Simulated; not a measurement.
# Light absorbed by a sheet of ZrSeS

A sheet of ZrSeS, a = 3.741 Å in the plane. Its cell was built from a single layer of TiSeS, with all Ti replaced by Zr. The response was computed with PBE, for independent particles, on a mesh of 15 × 15 × 1 k-points, with Gaussian lines of 0.17 eV full width. The curve is for a free sheet in a vacuum, with light falling on it at a right angle.

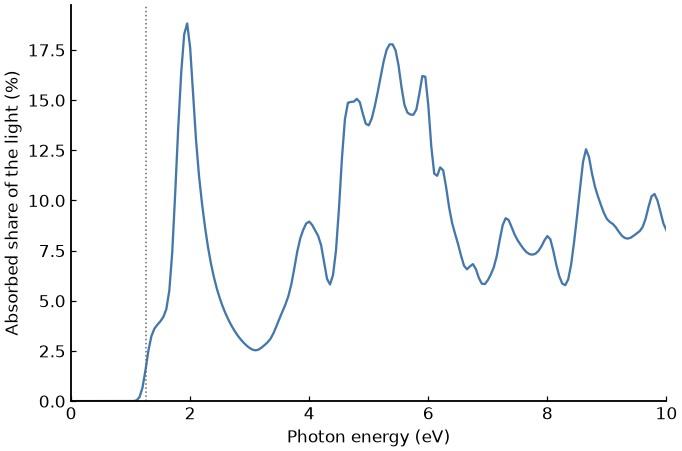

The dotted line marks the smallest vertical gap on the mesh, 1.26 eV. In the range drawn absorption is strongest at 1.9 eV, where the sheet takes up 18.8 % of the light.

The attraction between electron and hole, which binds excitons especially strongly in sheets, is left out. Local fields are left out too. The smallest gap of all, 0.73 eV on the mesh, is indirect; the weak absorption that sets in there needs phonons and is missing here. PBE as a rule gives too small a gap, which the missing attraction, strong in sheets, offsets in part. Whether the sheet is stable in this form isn't tested.

Run time: 49 s on 4 threads of Intel Xeon Platinum 8259CL at 2.50GHz (Skylake/Cascade Lake), shared host (SCF and optical response, PBE, ZrSeS, 3 atoms, k-mesh 8×8×1, cutoff 420 eV, dense mesh 15×15×1).
